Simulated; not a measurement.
# H_Be(1) in BeH₂: formation energy and charge states

H on a Be site (H_Be(1)) in BeH₂ (Ibam), in a supercell of 72 atoms. The total energies were computed with PBEsol. The number in brackets tells inequivalent sites apart, in the order of the run's input. Zero on the horizontal axis is the valence edge.

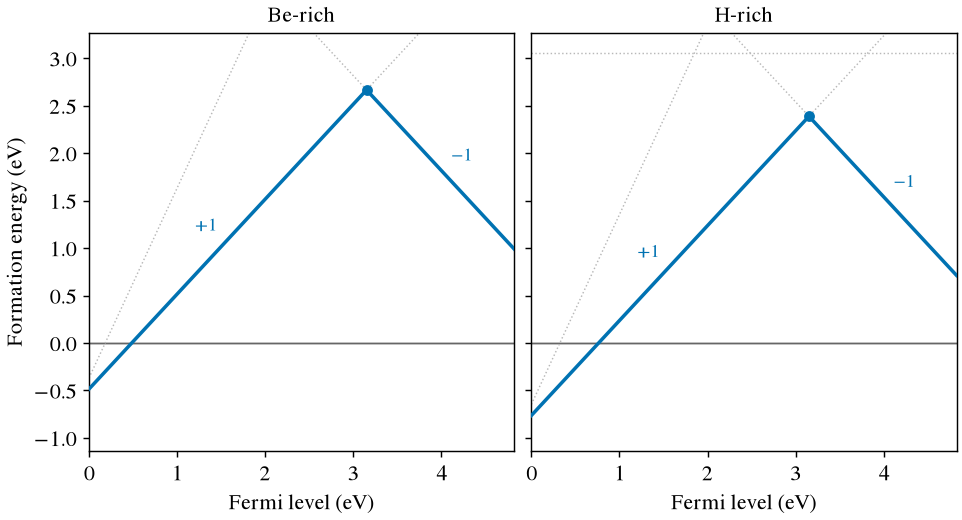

As the Fermi level rises through the gap, the lowest state goes +1 → −1. The transition level is ε(+1/−1) = 3.15 eV, counted from the valence edge. 0 is never the lowest state: the defect goes from +1 straight to −1, which is called negative-U behaviour. ε(+2/+1) lies less than 0.2 eV outside the gap, too little to rule it out inside. Going from Be-rich to H-rich conditions lowers all formation energies by 0.28 eV and leaves the transition levels where they are. Dotted lines continue the other charge states. Under Be-rich and H-rich conditions the energy falls below zero for some positions of the Fermi level, where the crystal would take up the defect by itself. Each limit is set by that element alone; where another compound of these elements is stable, the true range is narrower. Charge states from +2 to −2 were run. In charge state −2 carriers would sit in a band of the host, so it is left out. The corrections for finite cell size reach 1.27 eV. The gap of 4.83 eV is that of PBEsol, which is as a rule too small; with a hybrid functional levels can move by an eV or more too. Whether BeH₂ takes this structure at room conditions isn't tested here.

Wall times in the study that this comes from, which may hold more runs than are used here, all on 4 threads of Arm Neoverse V1, shared host:

| run | level | formula | atoms | charge | k-mesh | cutoff | runs | wall time |
| --- | --- | --- | --- | --- | --- | --- | --- | --- |
| relaxation of atoms | PBEsol, spin-polarised | Be23H49 | 72 | -2 to +2 | 1×1×1 | 420 eV | 3 | 82 s to 2.7 min each |
| relaxation of atoms | PBEsol | Be23H49 | 72 | -1 to +1 | 1×1×1 | 420 eV | 2 | 61 to 86 s each |
| relaxation of atoms | PBEsol | BeH2 | 72 | 0 | 1×1×1 | 420 eV | 1 | 6.3 s |
| SCF and bands | PBEsol | BeH2 | 18 | 0 | 8×8×8 | 420 eV | 2 | 31 to 33 s each |
| SCF and fields at the nuclei, from a saved state | PBEsol, spin-polarised | Be23H49 | 72 | -2 to +2 | 2×2×2 | 420 eV | 3 | 35 to 42 s each |
| SCF, from a saved state | PBEsol, spin-polarised | Be23H49 | 72 | 0 | 2×2×2 | 420 eV | 4 | 35 to 37 s each |
| SCF, from a saved state | PBEsol | Be23H49 | 72 | -1 to +1 | 2×2×2 | 420 eV | 2 | 15 to 17 s each |
| SCF | PBEsol | BeH2 | 72 | 0 | 2×2×2 | 420 eV | 1 | 12 s |
| place-levels (post-processing) | PBEsol | Be23H49 | 72 | 0 | – | – | 1 | 0.67 s |

Each time is that of one step. Some steps read the files of earlier runs, which need not all be listed here.
